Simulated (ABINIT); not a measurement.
WC: optical-spectrum calculation (part 1 of 2)

System: WC (2 atoms in the cell).
Method: Kohn-Sham DFT of a periodic cell, LDA, HGH LDA semicore, no spin polarisation (ABINIT 10.8.3).

The structure derives from a Materials Project entry.

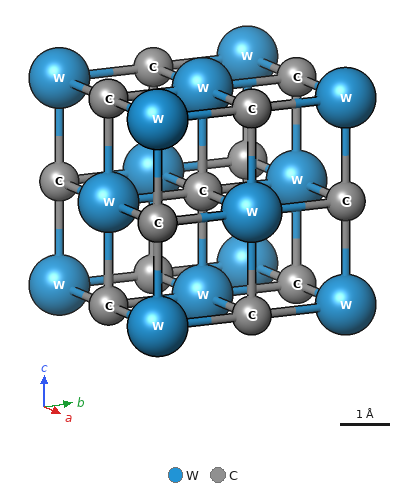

Fig. 1: The structure (ball-and-stick view of the cell 4 times as large as that of the calculation, set on its symmetry axes, seen slightly off an axis). An atom can appear more than once, as a periodic image.

### Input
```
ndtset 3

pp_dirpath "./"
pseudos "W_sc.hgh, C.hgh"

acell 3.1009234508 3.1009234508 3.1009234508 Angstrom
rprim
     0.0000000000     0.7071067812     0.7071067812
     0.7071067812     0.0000000000     0.7071067812
     0.7071067812     0.7071067812     0.0000000000
ntypat 2
znucl 74 6
natom 2
typat 1 2
xred
            0.0            0.0            0.0
            1/2            1/2            1/2

ecut 45.0

ngkpt 6 6 6
nshiftk 4
shiftk
     0.5000000000     0.5000000000     0.5000000000
     0.5000000000     0.0000000000     0.0000000000
     0.0000000000     0.5000000000     0.0000000000
     0.0000000000     0.0000000000     0.5000000000
istwfk *1

ixc 7

occopt 3
tsmear 0.05 eV

nstep 80

iomode 3
prteig 0
prtebands 0

nband1 13
tolvrs1 1.0e-12
prtden1 1
prtwf1 0
kptopt1 1

iscf2 -3
getden2 1
nband2 19
nbdbuf2 4
tolwfr2 1.0e-12
nstep2 120
prtden2 0
kptopt2 1

optdriver3 8
wfk_task3 "wfk_optics_fullbz"
getwfk3 2
nband3 15
kptopt3 1
prtevk3 1
inclvkb3 2
```

### File optic.abi
```
&FILES
 ddkfile_1 = 'runo_DS3_1_EVK.nc',
 ddkfile_2 = 'runo_DS3_2_EVK.nc',
 ddkfile_3 = 'runo_DS3_3_EVK.nc',
 wfkfile = 'runo_DS3_WFK.nc'
/
&PARAMETERS
 broadening = 0.003675,
 domega = 0.002,
 maxomega = 0.8,
 scissor = 0.000000,
 tolerance = 0.002
/
&COMPUTATIONS
 num_lin_comp = 1,
 lin_comp = 11,
 num_nonlin_comp = 0
/
```

Launched with:
```bash
abinit run.abi > log 2>&1
optic optic.abi > optic.log 2>&1
```

### What the program printed
```
.Version 10.8.3 of ABINIT
 DATASET    1 : space group Fm -3 m (#225); Bravais cF (face-center cubic)
================================================================================
 Values of the parameters that define the memory need for DATASET  1.
     intxc =       0    ionmov =       0      iscf =       7    lmnmax =       7
     lnmax =       7     mgfft =      36  mpssoang =       3    mqgrid =    3001
     natom =       2  nloc_mem =       1    nspden =       1   nspinor =       1
    nsppol =       1      nsym =      48    n1xccc =       0    ntypat =       2
    occopt =       3   xclevel =       1
       mpw =        2063          nfft =       46656          nkpt =          28
================================================================================
================================================================================

 DATASET    2 : space group Fm -3 m (#225); Bravais cF (face-center cubic)
================================================================================
 Values of the parameters that define the memory need for DATASET  2.
     intxc =       0    ionmov =       0      iscf =      -3    lmnmax =       7
     lnmax =       7     mgfft =      36  mpssoang =       3    mqgrid =    3001
     natom =       2  nloc_mem =       1    nspden =       1   nspinor =       1
    nsppol =       1      nsym =      48    n1xccc =       0    ntypat =       2
    occopt =       3   xclevel =       1
       mpw =        2063          nfft =       46656          nkpt =          28
================================================================================
================================================================================

 DATASET    3 : space group Fm -3 m (#225); Bravais cF (face-center cubic)
================================================================================
 Values of the parameters that define the memory need for DATASET  3.
     intxc =       0    ionmov =       0      iscf =       7    lmnmax =       7
     lnmax =       7     mgfft =      36  mpssoang =       3    mqgrid =    3001
     natom =       2  nloc_mem =       1    nspden =       1   nspinor =       1
    nsppol =       1      nsym =      48    n1xccc =       0    ntypat =       2
    occopt =       3   xclevel =       1
       mpw =        2063          nfft =       46656          nkpt =          28
================================================================================
================================================================================

--------------------------------------------------------------------------------
------------- Echo of variables that govern the present computation ------------
--------------------------------------------------------------------------------
 -outvars: echo values of preprocessed input variables --------
            acell      5.8598960594E+00  5.8598960594E+00  5.8598960594E+00 Bohr
              amu      1.83850000E+02  1.20110000E+01
             ecut      4.50000000E+01 Hartree
           getden1          0
           getden2          1
           getden3          0
           getwfk1          0
           getwfk2          0
           getwfk3          2
             iscf1          7
             iscf2         -3
             iscf3          7
              ixc           7
           jdtset        1    2    3
         kptrlatt        6   -6    6     -6    6    6     -6   -6    6
          kptrlen      4.97228669E+01
            natom           2
            nband1         13
            nband2         19
            nband3         15
           nbdbuf1          0
           nbdbuf2          4
           nbdbuf3          0
           ndtset           3
            ngfft          36      36      36
             nkpt          28
            nstep1         80
            nstep2        120
            nstep3         80
             nsym          48
           ntypat           2
           occopt           3
        optdriver1          0
        optdriver2          0
        optdriver3          8
           prtden1          1
           prtden2          0
           prtden3          1
        prtebands           0
           prteig           0
           prtevk1          0
           prtevk2          0
           prtevk3          1
            prtwf1          0
            prtwf2          1
            prtwf3          1
            rprim      0.0000000000E+00  7.0710678120E-01  7.0710678120E-01
                       7.0710678120E-01  0.0000000000E+00  7.0710678120E-01
                       7.0710678120E-01  7.0710678120E-01  0.0000000000E+00
           shiftk      5.00000000E-01  5.00000000E-01  5.00000000E-01
          spgroup         225
           tolvrs1     1.00000000E-12
           tolvrs2     0.00000000E+00
           tolvrs3     0.00000000E+00
           tolwfr1     0.00000000E+00
           tolwfr2     1.00000000E-12
           tolwfr3     0.00000000E+00
           tsmear      1.83746611E-03 Hartree
            typat      1  2
         wfk_task1          0
         wfk_task2          0
         wfk_task3          7
           xangst      0.0000000000E+00  0.0000000000E+00  0.0000000000E+00
                       2.1926840000E+00  2.1926840000E+00  2.1926840000E+00
            xcart      0.0000000000E+00  0.0000000000E+00  0.0000000000E+00
                       4.1435722407E+00  4.1435722407E+00  4.1435722407E+00
             xred      0.0000000000E+00  0.0000000000E+00  0.0000000000E+00
                       5.0000000000E-01  5.0000000000E-01  5.0000000000E-01
            znucl       74.00000    6.00000

================================================================================

 chkinp: Checking input parameters for consistency, jdtset=   1.

 chkinp: Checking input parameters for consistency, jdtset=   2.

 chkinp: Checking input parameters for consistency, jdtset=   3.

================================================================================
== DATASET  1 ==================================================================

--- !DatasetInfo
iteration_state: {dtset: 1, }
dimensions: {natom: 2, nkpt: 28, mband: 13, nsppol: 1, nspinor: 1, nspden: 1, mpw: 2063, }
cutoff_energies: {ecut:  45.0, pawecutdg:  -1.0, }
electrons: {nelect:   1.80000000E+01, charge:   0.00000000E+00, occopt:   3.00000000E+00, tsmear:   1.83746611E-03, }
meta: {optdriver: 0, ionmov: 0, optcell: 0, iscf: 7, paral_kgb: 0, }
...

 Exchange-correlation functional for the present dataset will be:
  LDA: Perdew-Wang 92 LSD fit to Ceperley-Alder data - ixc=7
  J.P.Perdew and Y.Wang, PRB 45, 13244 (1992)

 Real(R)+Recip(G) space primitive vectors, cartesian coordinates (Bohr,Bohr^-1):
 R(1)=  0.0000000  4.1435722  4.1435722  G(1)= -0.1206688  0.1206688  0.1206688
 R(2)=  4.1435722  0.0000000  4.1435722  G(2)=  0.1206688 -0.1206688  0.1206688
 R(3)=  4.1435722  4.1435722  0.0000000  G(3)=  0.1206688  0.1206688 -0.1206688
 Unit cell volume ucvol=  1.4228357E+02 bohr^3
 Angles (23,13,12)=  6.00000000E+01  6.00000000E+01  6.00000000E+01 degrees

 getcut: wavevector=  0.0000  0.0000  0.0000  ngfft=  36  36  36
         ecut(hartree)=     45.000   => boxcut(ratio)=   2.03442

--- Pseudopotential description ------------------------------------------------
- pspini: atom type   1  psp file is ./W_sc.hgh
  74.00000  14.00000     10605                znucl, zion, pspdat
    3    1    2    0      2001   0.00000      pspcod,pspxc,lmax,lloc,mmax,r2well

 pspatm : COMMENT -
  the projectors are not normalized,
  so that the KB energies are not consistent with
  definition in PRB44, 8503 (1991).
  However, this does not influence the results obtained hereafter.

- pspini: atom type   2  psp file is ./C.hgh
   6.00000   4.00000     10605                znucl, zion, pspdat
    3    1    1    0      2001   0.00000      pspcod,pspxc,lmax,lloc,mmax,r2well

 pspatm : COMMENT -
  the projectors are not normalized,
  so that the KB energies are not consistent with
  definition in PRB44, 8503 (1991).
  However, this does not influence the results obtained hereafter.

   7.93671524E+02                                ecore*ucvol(ha*bohr**3)
--------------------------------------------------------------------------------

================================================================================

--- !BeginCycle
iteration_state: {dtset: 1, }
solver: {iscf: 7, nstep: 80, nline: 4, wfoptalg: 0, }
tolerances: {tolvrs: 1.00E-12, }
...

     iter   Etot(hartree)      deltaE(h)  residm     vres2
 ETOT  1  -71.398162594836    -7.140E+01 1.937E-01 1.918E+04
 ETOT  2  -72.306157636170    -9.080E-01 9.732E-02 1.681E+04
 ETOT  3  -74.684624181661    -2.378E+00 8.312E-02 2.326E+02
 ETOT  4  -74.725528992656    -4.090E-02 6.913E-02 2.599E+01
 ETOT  5  -74.728631704605    -3.103E-03 1.201E-03 2.990E+00
 ETOT  6  -74.729062899104    -4.312E-04 9.261E-04 7.759E-01
 ETOT  7  -74.729182256361    -1.194E-04 2.571E-04 5.617E-04
 ETOT  8  -74.729182347945    -9.158E-08 5.062E-04 1.275E-04
 ETOT  9  -74.729182368224    -2.028E-08 1.183E-04 4.258E-08
 ETOT 10  -74.729182368232    -7.844E-12 2.324E-04 9.682E-11
 ETOT 11  -74.729182368233    -1.435E-12 1.573E-04 9.750E-13

 At SCF step   11       vres2   =  9.75E-13 < tolvrs=  1.00E-12 =>converged.

 Cartesian components of stress tensor (hartree/bohr^3)
  sigma(1 1)=  5.98545953E-04  sigma(3 2)=  0.00000000E+00
  sigma(2 2)=  5.98545953E-04  sigma(3 1)=  0.00000000E+00
  sigma(3 3)=  5.98545953E-04  sigma(2 1)=  0.00000000E+00
```
